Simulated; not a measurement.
## Electronic structure of Re$_{12}$CO (slab) in real space

```
Re C O
1.0
     5.47484    0.00000    0.00000
    -2.73742    4.74135    0.00000
     0.00000    0.00000   24.56663
Re C O
12 1 1
Direct
  0.16667 0.33333 0.34600
  0.16667 0.83333 0.34600
  0.66667 0.33333 0.34600
  0.66667 0.83333 0.34600
  0.33201 0.16799 0.43175
  0.33201 0.66403 0.43175
  0.83597 0.16799 0.43175
  0.83333 0.66667 0.43429
  0.16667 0.33333 0.51901
  0.17400 0.83700 0.52113
  0.66300 0.32600 0.52113
  0.66300 0.83700 0.52113
  0.83333 0.66667 0.57746
  0.83333 0.66667 0.62613
```

Computed without spin polarisation.

These are results of DFT LDA, scalar-relativistic, plane waves, PAW, not measurements.

In a PAW calculation such maps are meaningful between the atoms, not at the nuclei.

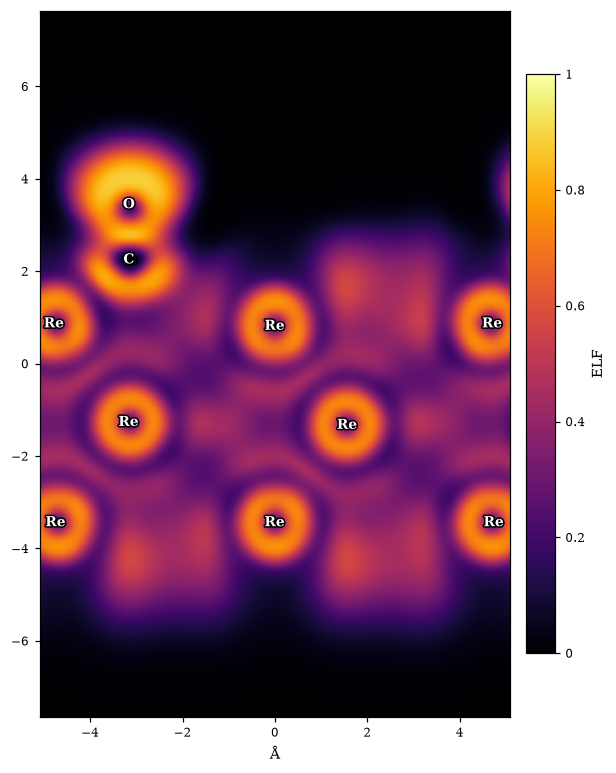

Figure 1. Electron localisation function on the (110) plane of the calculation cell, a cut from vacuum to vacuum.

Q: What do the fields say about this system?

A: The section cuts through Re, C and O sites.
C–O (1.20 Å): the ELF peaks at about 0.85 between the atoms.
Re–C (2.13 Å): the ELF peaks at about 0.80 in the valence shell of C, 0.6 Å from its nucleus, and is about 0.35 at the midpoint.
Re–Re (2.63 Å): the ELF is about 0.45 at the midpoint.
Re–Re (2.68 Å): the ELF is about 0.45 at the midpoint.
The ELF also peaks beside O, away from the bonds: lone-pair regions.
The features right at Re lie inside the PAW spheres, where the map follows smoothed inner orbitals and isn't to be read closely.

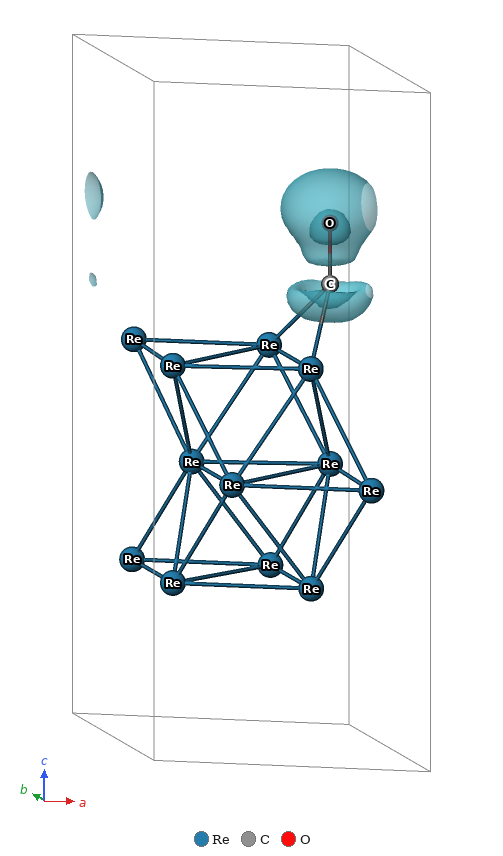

Figure 2. Isosurface of the ELF at 0.7 (cyan), seen slightly off an axis. Only the valence region is drawn (cores and ρ < 0.01 e/Å³ removed). Sticks mark near contacts.

Q: What do the ELF domains correspond to?

A: The ELF exceeds this value in one region on O in which the atom's valence shell and bonds are merged and one region wrapped around C (its valence shell), counted in one cell of 14 atoms. Counts are for one cell; the picture repeats the cell along the surface.

Q: Does the calculation give a band gap?

A: It is gapless in this calculation (a metal or semimetal).

Timing: a run of the LDA relaxation behind this (14 atoms in its input) needed 2 min of wall time on 2 threads of Intel Xeon Platinum 8259CL (Skylake/Cascade Lake), with a peak memory of 1.3 GiB. Command: `dft run input.yaml --threads 2 --pin off --max-ram 5120MiB --backend cpu --events-out ev --progress --plain --runs-dir out`. The host was shared, and the program was a development build.
